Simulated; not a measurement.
# ZrTa2C2: properties of a relaxed candidate, part 3 of 3

The task, for ZrTa2C2: see whether it has a gap, which orbitals make up the states near it and how charge is shared, tighten the relaxation, compute its phonons and get its elastic tensor.

DFT PBE, scalar-relativistic, plane waves, PAW. Earlier steps stand in the parts before.

## (6) Checking the result

The run converged and reported no error. Convergence says nothing about whether the input makes sense.

The suspect setting: hamiltonian.hubbard.sites is [{species: Ta, l: d, u_eff: -5.0}]. A U of this value distorts the shell's occupations and the levels near the Fermi energy.

The way back: delete hamiltonian.hubbard.sites.

```csv
run,ending,energy change,pressure (GPa),gap (eV),force (eV/Å),cycles,time
step 4,converged,0,0.0,0.00,0.00,44,2 min
altered,converged,-2.35 eV/atom (U changed: no physical gain or loss),0.0,0.00,0.00,49,2.9 min
```

Changing the Hubbard U moves the energy by -2.35 eV/atom, and the final volume goes from 68.00 to 67.45 Å³. The U term adds an energy of its own, so the shift says nothing about which run is better. Cost: 49 SCF cycles against 44, 2.9 min against 2 min.

## (7) Linear response at Γ

input.yaml reads:

```yaml
crystal:
  lattice:
    - [1.5996748699, 0.9235727168, 7.6710427678]
    - [-1.5996748699, 0.9235727168, 7.6710427678]
    - [0.0, -1.8471454335, 7.6710427678]
  atoms:
    - { symbol: Zr, position: [0.0, 0.0, 0.0] }
    - { symbol: Ta, position: [0.2198961205, 0.2198961205, 0.2198961205] }
    - { symbol: Ta, position: [0.7801038795, 0.7801038795, 0.7801038795] }
    - { symbol: C, position: [0.3964885054, 0.3964885054, 0.3964885054] }
    - { symbol: C, position: [0.6035114946, 0.6035114946, 0.6035114946] }
basis:
  ecutwfc: 420
kpoints:
  mp_grid: { grid: [12, 12, 12] }
hamiltonian:
  xc: pbe
scf:
  occupations: { method: fermi_dirac, width: 0.15 }
output:
  eigenvalues: true
phonons:
  method: dfpt
  eigenvectors: true
```

Command:

```sh
$ dft run input.yaml --threads 1 --pin off --max-ram 2560MiB --backend cpu --events-out ev --progress --plain --runs-dir out
```

The program printed:

```text
Warning: RAYON_NUM_THREADS=1 ignored (pool sized by the plan → 1); use --threads N
band count auto-derived: 29 (N_el = 46.0; filled up to band 23; 28 by the electrons, moments and atoms)
Engine: dft, aarch64-unknown-linux-gnu
Pseudopotentials: kind: paw
Pseudopotential: Zr, paw, valence charge 12, recommended cutoff 420 eV (normal), Zr.paw
Pseudopotential: Ta, paw, valence charge 13, recommended cutoff 420 eV (normal), Ta.paw
Pseudopotential: C, paw, valence charge 4, recommended cutoff 420 eV (normal), C.paw
Functional definition: PBE
  parameter kappa = 0.804
  parameter beta = 0.06672455060314922
  exchange = pbe_x(kappa = kappa, mu = beta*pi^2/3)
  correlation = pbe_c(beta = beta)
Crystal: 5 atoms, lattice volume = 68.000 Å³
Basis set: ecut = 420 eV, 1321 PW (Γ), exchange–correlation on 108×108×108 points (8 copies of the dense FFT grid, shifted against one another)
Bands: 29, of which v1, the nominal top of the filled ones, is band 23 counted from 1 (22 counted from 0)
Symmetry: 12 space group operations
k-points: 476 of 1728 (irreducible under 2 space group operations, time reversal used)
Non-local potential: Zr, projectors of the file, l = 0: 3, l = 1: 2, l = 2: 2, l = 3: 2
Non-local potential: Ta, projectors of the file, l = 0: 3, l = 1: 2, l = 2: 2, l = 3: 1
Non-local potential: C, projectors of the file, l = 0: 2, l = 1: 2, l = 2: 1
PAW form: soft (Blöchl's): semilocal exchange-correlation on the pseudo side does not see the compensation charge
PAW one-centre angular grid: Zr, 590 points (default); XC on 64 Gauss nodes
PAW one-centre angular grid: Ta, 590 points (default); XC on 64 Gauss nodes
PAW one-centre angular grid: C, 110 points (default); XC on 64 Gauss nodes
Initial density: superposition of atomic densities (neutral atoms: chi_scale 0, normalization atom), corrected by the library's trained network
Initial wavefunctions: pseudopotential atomic-orbital guess
Functional: x = pbe(κ = 0.804, μ = 0.2195149727645171), c = pbe(β = 0.06672455060314922)
SCF iter   1: F=—  HF=-24553.913219 eV  |F-HF|=—  |Δ(HF+E_count)|=         —  Δρ=6.21e-3  dr2=3.78e-2  ethr=1.77e-3  ⟨swp⟩=4.9  Hψ=56246  notcnv=0
preconditioner: auto → Kerker (q_TF=auto, 2.556 Å⁻¹)  [metal: Δε(μ)=0.026 eV  Ē_g=7.115 eV  σ=0.150 eV  W_gap=0.04  n_scr=24 (ndim 8)  ℏωp=21.1 eV  f_vac=0.000  D(μ)=1.21/eV (n_scr^D=4)]
SCF iter   2: F=—  HF=-24553.907685 eV  |F-HF|=—  |Δ(HF+E_count)|=   5.53e-3  Δρ=3.46e-3  dr2=1.02e-2  ethr=8.21e-5  ⟨swp⟩=1.0  Hψ=17612  notcnv=0
SCF iter   3: F=—  HF=-24553.905473 eV  |F-HF|=—  |Δ(HF+E_count)|=   2.21e-3  Δρ=8.32e-4  dr2=7.01e-4  ethr=2.21e-5  ⟨swp⟩=2.1  Hψ=17274  notcnv=0
SCF iter   4: F=—  HF=-24553.905327 eV  |F-HF|=—  |Δ(HF+E_count)|=   1.46e-4  Δρ=2.38e-4  dr2=7.04e-5  ethr=1.52e-6  ⟨swp⟩=2.0  Hψ=19069  notcnv=0
SCF iter   5: F=—  HF=-24553.905311 eV  |F-HF|=—  |Δ(HF+E_count)|=   1.61e-5  Δρ=4.75e-5  dr2=1.69e-6  ethr=1.53e-7  ⟨swp⟩=2.0  Hψ=18990  notcnv=0
SCF iter   6: F=—  HF=-24553.905293 eV  |F-HF|=—  |Δ(HF+E_count)|=   1.76e-5  Δρ=9.22e-6  dr2=5.77e-8  ethr=3.67e-9  ⟨swp⟩=2.4  Hψ=24172  notcnv=0
SCF iter   7: F=—  HF=-24553.905293 eV  |F-HF|=—  |Δ(HF+E_count)|=   3.17e-9  Δρ=1.69e-6  dr2=3.68e-9  ethr=1.25e-10  ⟨swp⟩=2.0  Hψ=19043  notcnv=0
SCF iter   8: F=—  HF=-24553.905293 eV  |F-HF|=—  |Δ(HF+E_count)|=  2.69e-10  Δρ=3.70e-7  dr2=9.27e-11  ethr=7.99e-12  ⟨swp⟩=2.1  Hψ=18270  notcnv=0
SCF iter   9: F=-24553.905293 eV  HF=-24553.905293 eV  |F-HF|=3.64e-12  |Δ(HF+E_count)|=  3.64e-12  Δρ=7.25e-8  dr2=9.53e-12  ethr=1.00e-12  ⟨swp⟩=6.2  Hψ=63196  notcnv=0
SCF 1 converged in 9 iterations: F = -24553.905293 eV  dr2 = 9.53e-12
DFPT response loops at Γ: preconditioner auto → Kerker (q_TF=auto, 2.556 Å⁻¹) (partly filled bands, converged f_vac=0.000); β = 1.00, the filter's whole step (`scf.mixing.beta` (0.50) is not read by the response loops under this deck's `scf.mixing.preconditioner`; to damp them name `kerker` or `kerker_dos`, under which they read `scf.mixing.beta`, and type it under 1.00, their step now; both keys bind the ground state too); Broyden in place of MSR1
the response loops of the zone centre start from zero, take more passes and end by a threshold: the memory limit or budget leaves too little room for the subspace of the ground state's own states beside the solves, or none could be made (phonons.method)
```

Wall time 31 min (1 thread of Arm Neoverse V2, shared host).

It was stopped at the time limit.

## (8) Elastic constants, atoms relaxed

Changes to input.yaml since step 7:

```diff
@@ -20,5 +20,8 @@
 output:
+  forces: true
+  stress: true
   eigenvalues: true
-phonons:
-  method: dfpt
-  eigenvectors: true
+elastic:
+  mode: relaxed_ion
+  amplitude: 0.005
+  stencil: two_point
```

Command:

```sh
$ dft run input.yaml --threads 1 --pin off --max-ram 2560MiB --backend cpu --events-out ev --progress --plain --runs-dir out
```

The program printed:

```text
Warning: RAYON_NUM_THREADS=1 ignored (pool sized by the plan → 1); use --threads N
band count auto-derived: 31 (N_el = 46.0; filled up to band 23; 28 by the electrons, moments and atoms)
[... 10 set-up lines as earlier in the session ...]
Crystal: 5 atoms, lattice volume = 68.000 Å³
Basis set: ecut = 420 eV, 1321 PW (Γ), exchange–correlation on 108×108×108 points (8 copies of the dense FFT grid, shifted against one another)
Bands: 31, of which v1, the nominal top of the filled ones, is band 23 counted from 1 (22 counted from 0)
[... 2 set-up lines as earlier in the session ...]
k-points: 189 of 1728
[... 10 set-up lines as earlier in the session ...]
SCF iter   1: F=—  HF=-24553.913222 eV  |F-HF|=—  |Δ(HF+E_count)|=         —  Δρ=6.22e-3  dr2=3.79e-2  ethr=1.77e-3  ⟨swp⟩=5.0  Hψ=24287  notcnv=0
preconditioner: auto → Kerker (q_TF=auto, 2.556 Å⁻¹)  [metal: Δε(μ)=0.026 eV  Ē_g=7.606 eV  σ=0.150 eV  W_gap=0.04  n_scr=24 (ndim 8)  ℏωp=21.1 eV  f_vac=0.000  D(μ)=1.21/eV (n_scr^D=4)]
SCF iter   2: F=—  HF=-24553.907685 eV  |F-HF|=—  |Δ(HF+E_count)|=   5.54e-3  Δρ=3.45e-3  dr2=1.01e-2  ethr=8.24e-5  ⟨swp⟩=1.0  Hψ=7372  notcnv=0
SCF iter   3: F=—  HF=-24553.905493 eV  |F-HF|=—  |Δ(HF+E_count)|=   2.19e-3  Δρ=8.30e-4  dr2=6.97e-4  ethr=2.20e-5  ⟨swp⟩=2.1  Hψ=6881  notcnv=0
SCF iter   4: F=—  HF=-24553.905337 eV  |F-HF|=—  |Δ(HF+E_count)|=   1.56e-4  Δρ=2.38e-4  dr2=6.81e-5  ethr=1.52e-6  ⟨swp⟩=2.0  Hψ=7939  notcnv=0
SCF iter   5: F=—  HF=-24553.905310 eV  |F-HF|=—  |Δ(HF+E_count)|=   2.69e-5  Δρ=4.92e-5  dr2=1.77e-6  ethr=1.48e-7  ⟨swp⟩=2.0  Hψ=7906  notcnv=0
SCF iter   6: F=—  HF=-24553.905293 eV  |F-HF|=—  |Δ(HF+E_count)|=   1.66e-5  Δρ=9.58e-6  dr2=6.30e-8  ethr=3.85e-9  ⟨swp⟩=2.5  Hψ=9862  notcnv=0
SCF iter   7: F=—  HF=-24553.905293 eV  |F-HF|=—  |Δ(HF+E_count)|=   3.02e-9  Δρ=1.77e-6  dr2=4.14e-9  ethr=1.37e-10  ⟨swp⟩=2.0  Hψ=8028  notcnv=0
SCF iter   8: F=—  HF=-24553.905293 eV  |F-HF|=—  |Δ(HF+E_count)|=  3.27e-10  Δρ=3.81e-7  dr2=1.00e-10  ethr=9.01e-12  ⟨swp⟩=2.2  Hψ=7602  notcnv=0
SCF iter   9: F=—  HF=-24553.905293 eV  |F-HF|=—  |Δ(HF+E_count)|=  3.64e-12  Δρ=7.49e-8  dr2=1.01e-11  ethr=2.17e-13 (applied; sched 1.00e-12)  ⟨swp⟩=2.1  Hψ=9461  notcnv=0
SCF iter  10: F=—  HF=-24553.905293 eV  |F-HF|=—  |Δ(HF+E_count)|=    0.00e0  Δρ=1.90e-8  dr2=3.17e-13  ethr=2.19e-14 (applied; sched 1.00e-12)  ⟨swp⟩=2.1  Hψ=7235  notcnv=0
SCF iter  11: F=-24553.905293 eV  HF=-24553.905293 eV  |F-HF|=3.64e-12  |Δ(HF+E_count)|=  1.09e-11  Δρ=3.79e-9  dr2=1.15e-14  ethr=1.00e-12  ⟨swp⟩=4.2  Hψ=17695  notcnv=0
SCF 1 converged in 11 iterations: F = -24553.905293 eV  dr2 = 1.15e-14
relax step   1: F+E_penalty+E_count = -24553.90529323 eV  Δ(F+E_penalty+E_count) = +0.000e0 eV  max|allowed force component| = 1.090e-4 eV/Å  Δτ_max = 0.0000 Å  (11 SCF iters, accepted)
[... from here on, the SCF cycles and remarks between the steps are left out ...]
relax step   2: F+E_penalty+E_count = -24553.90529323 eV  Δ(F+E_penalty+E_count) = +2.256e-9 eV  max|allowed force component| = 1.929e-4 eV/Å  Δτ_max = 0.0000 Å  (8 SCF iters, rejected (line search))
relax step   3: F+E_penalty+E_count = -24553.90529323 eV  Δ(F+E_penalty+E_count) = -4.839e-10 eV  max|allowed force component| = 4.248e-5 eV/Å  Δτ_max = 0.0000 Å  (6 SCF iters, accepted)
relax step   1: F+E_penalty+E_count = -24553.90279282 eV  Δ(F+E_penalty+E_count) = +0.000e0 eV  max|allowed force component| = 4.286e-2 eV/Å  Δτ_max = 0.0000 Å  (10 SCF iters, accepted)
relax step   2: F+E_penalty+E_count = -24553.90287724 eV  Δ(F+E_penalty+E_count) = -8.442e-5 eV  max|allowed force component| = 1.098e-2 eV/Å  Δτ_max = 0.0020 Å  (9 SCF iters, accepted)
relax step   3: F+E_penalty+E_count = -24553.90288327 eV  Δ(F+E_penalty+E_count) = -6.028e-6 eV  max|allowed force component| = 7.189e-3 eV/Å  Δτ_max = 0.0002 Å  (8 SCF iters, accepted)
relax step   4: F+E_penalty+E_count = -24553.90288800 eV  Δ(F+E_penalty+E_count) = -4.725e-6 eV  max|allowed force component| = 5.664e-5 eV/Å  Δτ_max = 0.0005 Å  (8 SCF iters, accepted)
relax step   5: F+E_penalty+E_count = -24553.90288800 eV  Δ(F+E_penalty+E_count) = -5.239e-10 eV  max|allowed force component| = 1.176e-6 eV/Å  Δτ_max = 0.0000 Å  (5 SCF iters, accepted)
relax step   1: F+E_penalty+E_count = -24553.90287581 eV  Δ(F+E_penalty+E_count) = +0.000e0 eV  max|allowed force component| = 4.193e-2 eV/Å  Δτ_max = 0.0000 Å  (11 SCF iters, accepted)
relax step   2: F+E_penalty+E_count = -24553.90296959 eV  Δ(F+E_penalty+E_count) = -9.378e-5 eV  max|allowed force component| = 2.439e-3 eV/Å  Δτ_max = 0.0019 Å  (9 SCF iters, accepted)
relax step   3: F+E_penalty+E_count = -24553.90296994 eV  Δ(F+E_penalty+E_count) = -3.572e-7 eV  max|allowed force component| = 7.322e-5 eV/Å  Δτ_max = 0.0001 Å  (8 SCF iters, accepted)
relax step   4: F+E_penalty+E_count = -24553.90296994 eV  Δ(F+E_penalty+E_count) = -4.984e-10 eV  max|allowed force component| = 2.233e-5 eV/Å  Δτ_max = 0.0000 Å  (5 SCF iters, accepted)
relax step   1: F+E_penalty+E_count = -24553.90276983 eV  Δ(F+E_penalty+E_count) = +0.000e0 eV  max|allowed force component| = 3.058e-2 eV/Å  Δτ_max = 0.0000 Å  (11 SCF iters, accepted)
relax step   2: F+E_penalty+E_count = -24553.90281081 eV  Δ(F+E_penalty+E_count) = -4.098e-5 eV  max|allowed force component| = 7.812e-3 eV/Å  Δτ_max = 0.0014 Å  (9 SCF iters, accepted)
relax step   3: F+E_penalty+E_count = -24553.90281296 eV  Δ(F+E_penalty+E_count) = -2.144e-6 eV  max|allowed force component| = 5.147e-3 eV/Å  Δτ_max = 0.0002 Å  (8 SCF iters, accepted)
relax step   4: F+E_penalty+E_count = -24553.90281463 eV  Δ(F+E_penalty+E_count) = -1.675e-6 eV  max|allowed force component| = 2.567e-6 eV/Å  Δτ_max = 0.0003 Å  (8 SCF iters, accepted)
relax step   1: F+E_penalty+E_count = -24553.90280302 eV  Δ(F+E_penalty+E_count) = +0.000e0 eV  max|allowed force component| = 3.256e-2 eV/Å  Δτ_max = 0.0000 Å  (11 SCF iters, accepted)
relax step   2: F+E_penalty+E_count = -24553.90285620 eV  Δ(F+E_penalty+E_count) = -5.318e-5 eV  max|allowed force component| = 1.769e-3 eV/Å  Δτ_max = 0.0014 Å  (9 SCF iters, accepted)
relax step   3: F+E_penalty+E_count = -24553.90285635 eV  Δ(F+E_penalty+E_count) = -1.526e-7 eV  max|allowed force component| = 1.565e-5 eV/Å  Δτ_max = 0.0001 Å  (8 SCF iters, accepted)
relax step   1: F+E_penalty+E_count = -24553.90437081 eV  Δ(F+E_penalty+E_count) = +0.000e0 eV  max|allowed force component| = 3.338e-2 eV/Å  Δτ_max = 0.0000 Å  (10 SCF iters, accepted)
relax step   2: F+E_penalty+E_count = -24553.90446754 eV  Δ(F+E_penalty+E_count) = -9.673e-5 eV  max|allowed force component| = 2.128e-2 eV/Å  Δτ_max = 0.0019 Å  (8 SCF iters, accepted)
relax step   3: F+E_penalty+E_count = -24553.90452868 eV  Δ(F+E_penalty+E_count) = -6.115e-5 eV  max|allowed force component| = 1.892e-3 eV/Å  Δτ_max = 0.0031 Å  (8 SCF iters, accepted)
relax step   4: F+E_penalty+E_count = -24553.90452884 eV  Δ(F+E_penalty+E_count) = -1.572e-7 eV  max|allowed force component| = 1.045e-3 eV/Å  Δτ_max = 0.0002 Å  (7 SCF iters, accepted)
relax step   5: F+E_penalty+E_count = -24553.90452893 eV  Δ(F+E_penalty+E_count) = -9.227e-8 eV  max|allowed force component| = 1.259e-6 eV/Å  Δτ_max = 0.0001 Å  (6 SCF iters, accepted)
relax step   1: F+E_penalty+E_count = -24553.90437680 eV  Δ(F+E_penalty+E_count) = +0.000e0 eV  max|allowed force component| = 3.335e-2 eV/Å  Δτ_max = 0.0000 Å  (10 SCF iters, accepted)
relax step   2: F+E_penalty+E_count = -24553.90453982 eV  Δ(F+E_penalty+E_count) = -1.630e-4 eV  max|allowed force component| = 2.261e-3 eV/Å  Δτ_max = 0.0049 Å  (9 SCF iters, accepted)
relax step   3: F+E_penalty+E_count = -24553.90453943 eV  Δ(F+E_penalty+E_count) = +3.903e-7 eV  max|allowed force component| = 4.211e-3 eV/Å  Δτ_max = 0.0004 Å  (8 SCF iters, rejected (line search))
relax step   4: F+E_penalty+E_count = -24553.90454039 eV  Δ(F+E_penalty+E_count) = -5.748e-7 eV  max|allowed force component| = 4.436e-4 eV/Å  Δτ_max = 0.0002 Å  (8 SCF iters, accepted)
relax step   5: F+E_penalty+E_count = -24553.90454042 eV  Δ(F+E_penalty+E_count) = -2.277e-8 eV  max|allowed force component| = 1.549e-5 eV/Å  Δτ_max = 0.0001 Å  (7 SCF iters, accepted)
iter 1 solved again at ethr=1.00e-12 eV; its pass at ethr=3.10e-3 eV (dr2=1.32e-11 eV) is discarded
SCF iter   1: F=—  HF=-24553.904553 eV  |F-HF|=—  |Δ(HF+E_count)|=         —  Δρ=3.27e-7  dr2=1.36e-11  ethr=1.00e-12  ⟨swp⟩=2.4  Hψ=72549  notcnv=0
SCF iter   2: F=—  HF=-24553.904540 eV  |F-HF|=—  |Δ(HF+E_count)|=   1.27e-5  Δρ=1.42e-7  dr2=2.35e-12  ethr=2.97e-14 (applied; sched 1.00e-12)  ⟨swp⟩=3.0  Hψ=36688  notcnv=0
SCF iter   3: F=—  HF=-24553.904540 eV  |F-HF|=—  |Δ(HF+E_count)|=  3.64e-12  Δρ=9.85e-8  dr2=1.16e-12  ethr=5.10e-15 (applied; sched 1.00e-12)  ⟨swp⟩=1.1  Hψ=14780  notcnv=0
SCF iter   4: F=—  HF=-24553.904540 eV  |F-HF|=—  |Δ(HF+E_count)|=  1.46e-11  Δρ=3.89e-8  dr2=1.98e-13  ethr=2.51e-15 (applied; sched 1.00e-12)  ⟨swp⟩=2.5  Hψ=20389  notcnv=0
SCF iter   5: F=—  HF=-24553.904540 eV  |F-HF|=—  |Δ(HF+E_count)|=  1.09e-11  Δρ=2.81e-8  dr2=1.02e-13  ethr=1.00e-12  ⟨swp⟩=3.2  Hψ=37896  notcnv=0
SCF iter   6: F=-24553.904540 eV  HF=-24553.904540 eV  |F-HF|=3.64e-12  |Δ(HF+E_count)|=  7.28e-12  Δρ=1.55e-8  dr2=3.06e-14  ethr=1.00e-12  ⟨swp⟩=3.0  Hψ=37794  notcnv=0
SCF 36 converged in 6 iterations: F = -24553.904540 eV  dr2 = 3.06e-14
SCF converged after 9 iterations
Free energy (F): -24553.905293 eV
Harris-Foulkes:  -24553.905293 eV  (|F-HF|=3.64e-12)
Internal energy: -24553.808773 eV  (E = F + TS)
E sigma→0 (E₀):  -24553.857033 eV
Entropy (-TS):   -0.096520 eV (-19.304 meV/atom)
Fermi energy:    17.092930 eV
--- Per-component energies (eV) ---
  E_band       = -254.530186
  E_kinetic    = 1243.211668
  E_local      = -1808.480389  (includes V_loc(G=0)·N_el)
  E_nonlocal   = 159.088596
  E_hartree    = 595.661210
  E_xc         = -697.433763
  E_vxc        = -721.806998  (∫ρ·V_xc dr)
  E_paw        = -19944.140655  (= ΣΔE_a)
  E_vpaw       = -317.865784  (= ΣTr[D̂ρ^β])
  E_aug_tail   = 0.000297  (compensation charges beyond the density's cutoff)
  E_ewald      = -4101.715737
  E_smearing   = -0.096520  (= −TS)
  E_closure    = 0.000000  (closes the sum)
  Σ components = -24553.905293   (vs F -24553.905293, Δ=0.00e0)
--- Forces (eV/Å), atoms counted from 1 ---
  atom   1  Zr     0.00000000     0.00000000     0.00000000
  atom   2  Ta     0.00000000     0.00000000     0.00001944
  atom   3  Ta     0.00000000    -0.00000000    -0.00001944
  atom   4  C      0.00000000     0.00000000     0.00004255
  atom   5  C      0.00000000    -0.00000000    -0.00004255
  max |Σ_I F_I| component: 4.93e-31 eV/Å
--- Stress (GPa, compression-positive) ---
        0.004003       0.000000       0.000000
        0.000000       0.004003      -0.000000
        0.000000      -0.000000      -0.002790
  P = ⅓ Tr σ = 0.0017 GPa (0.017 kbar)
--- Band table (eV; the first three rows and the last of 189) ---
  k-point 0: bands = ["-50.8031", "-50.7737", "-31.3605", "-17.4901", "-17.1527", "-17.1527", "-17.1473", "-17.0939", "-17.0939", "-9.6369", "-9.0636", "-9.0636", "4.6876", "6.1158", "10.4259", "12.8882", "13.4818", "13.4818", "14.5360", "14.5360", "14.9619", "17.2478", "17.7590", "17.7590", "18.3696", "18.3696", "18.6357", "18.6357", "19.3385", "20.8346", "20.8346"]
[... 3 lines left out ...]
--- Elastic constants: 3 strain directions × 2 members + reference (group order 12) ---
  dense FFT box of the reference and of every strained cell: 54×54×54
  strains applied: 11, 33, 23; error gains: componentwise 1.00 (the most a stress slope's error grows in a printed constant), spectral 1.41 (1 for all six strains in a standard setting)
  reference relaxed by the batch: 3 steps; max|allowed force component| 1.09e-4 eV/Å at the deck's positions, 4.25e-5 at the last accepted step, 4.25e-5 by the solve of record
  largest displacement 4.5e-6 Å; the constants are those of the deck's cell at these positions:
  atoms:
    - { symbol: Zr, position: [-1.2882278655501814e-23, -1.2882278655501379e-23, -1.2882278655474946e-23] }
    - { symbol: Ta, position: [0.21989631658182446, 0.21989631658182446, 0.21989631658182446] }
    - { symbol: Ta, position: [0.7801036834181756, 0.7801036834181756, 0.7801036834181756] }
    - { symbol: C, position: [0.39648845439353964, 0.39648845439353964, 0.39648845439353964] }
    - { symbol: C, position: [0.6035115456064604, 0.6035115456064604, 0.6035115456064604] }
  C = ∂σ_k/∂η_j (tension-positive GPa; Voigt order 11 22 33 23 13 12):
       448.132    115.697    136.726    -33.613      0.000      0.000
       115.697    448.132    136.726     33.613      0.000      0.000
       136.693    136.693    463.972      0.000      0.000      0.000
       -33.633     33.633      0.000    143.656      0.000      0.000
        -0.000      0.000      0.000     -0.000    143.656    -33.633
        -0.000      0.000      0.000     -0.000    -33.613    166.218
  reference stress σ⁰ (GPa):     -0.004     -0.004      0.003      0.000     -0.000     -0.000
  C* (energy form; C + prestress term) asymmetry max|C*_kj − C*_jk| = 2.666e-2 GPa — a small one proves nothing (zero by symmetry where the batch's group is 432, −43m or m−3m); a large one is finite-difference/SCF noise where every solve meets its electron count
  moduli (Voigt/Reuss/Hill, GPa): K = 237.61/237.29/237.45   G = 155.45/148.80/152.12   E = 376.06   ν = 0.236
  mechanically stable: yes (min eigenvalue of sym C = 119.47 GPa)
  strain η (Voigt 11):  stress-route row diagonal C_11 = 448.13 GPa, energy-path curvature d²(F+E_count+ΔE)/dδ²/Ω₀ = 448.08 GPa
         δ    σ_11 (GPa)             F (eV)   n_scf  n_hpsi   n_pw
    -5.000e-3      -2.2848      -24553.9028880       6  226581   1346   relax 5 steps, max|allowed force component| 1.18e-6 eV/Å
     5.000e-3       2.1965      -24553.9029699       6  225751   1364   relax 4 steps, max|allowed force component| 2.23e-5 eV/Å
  strain η (Voigt 33):  stress-route row diagonal C_33 = 463.97 GPa, energy-path curvature d²(F+E_count+ΔE)/dδ²/Ω₀ = 464.02 GPa
         δ    σ_33 (GPa)             F (eV)   n_scf  n_hpsi   n_pw
    -5.000e-3      -2.3488      -24553.9028146       7   84776   1358   relax 4 steps, max|allowed force component| 2.57e-6 eV/Å
     5.000e-3       2.2909      -24553.9028564       7   96058   1364   relax 3 steps, max|allowed force component| 1.56e-5 eV/Å
  strain η (Voigt 23):  stress-route row diagonal C_44 = 143.66 GPa, energy-path curvature d²(F+E_count+ΔE)/dδ²/Ω₀ = 143.70 GPa
         δ    σ_23 (GPa)             F (eV)   n_scf  n_hpsi   n_pw
    -5.000e-3      -0.7260      -24553.9045289       6  227277   1360   relax 5 steps, max|allowed force component| 1.26e-6 eV/Å
     5.000e-3       0.7105      -24553.9045404       6  227506   1360   relax 5 steps, max|allowed force component| 1.55e-5 eV/Å
```

Run time: 18 min. Hardware: 1 thread of Arm Neoverse V2, shared host; peak memory 1.2 GiB.

What follows for a polycrystal (Hill averages; density 11.652 g/cm³):

| quantity | value |
| --- | --- |
| bulk modulus B | 237.4 GPa |
| shear modulus G | 152.1 GPa |
| B/G | 1.56 |
| universal anisotropy index | 0.22 |
| sound speeds v_l, v_t | 6147, 3613 m/s |
| Debye temperature Θ | 500 K |

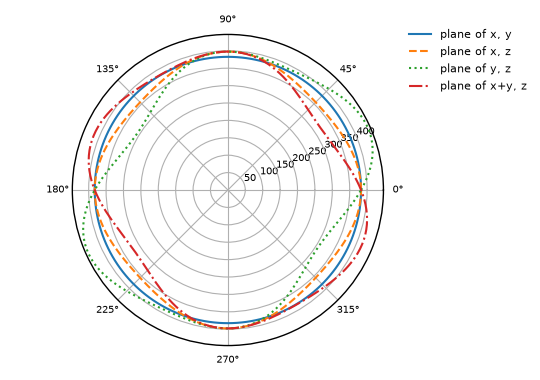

Young's modulus (GPa, as the radius) by direction in planes through the Cartesian axes; the angle runs from the first direction named to the second, and planes that repeat another are left out.

## (9) Outcome

The summary covers parts 1 to 3.

```
                    quantity                          value
                         gap                   none (metal)
   states at the Fermi level           1.08 per eV per cell
               Bader charges  Zr +1.77, Ta +1.03, C -1.91 e
 C11, C12, C44 (relaxed-ion)              448, 116, 144 GPa
 C33, C13, C66 (relaxed-ion)              464, 137, 166 GPa
B, G, E (Hill) (relaxed-ion)              237, 152, 376 GPa
 Poisson ratio (relaxed-ion)                           0.24
           Debye temperature                          500 K
```

What this shows: Bands cross the Fermi level: a metal at this level of theory. Of the projected weight within 0.25 eV of the Fermi level, the largest part is Ta 5d (59 %) and Zr 4d (22 %). Bader charges reach 1.9 e, so charge transfer in this metal is strong. The tensor is positive definite (least eigenvalue 119 GPa), so the crystal resists every homogeneous strain. By Pugh's rule of thumb B/G = 1.56 (under 1.75) points to a brittle solid; Young's modulus ranges from about 307 to 440 GPa with direction. These runs have no spin-orbit coupling; with Ta it would split and shift bands.
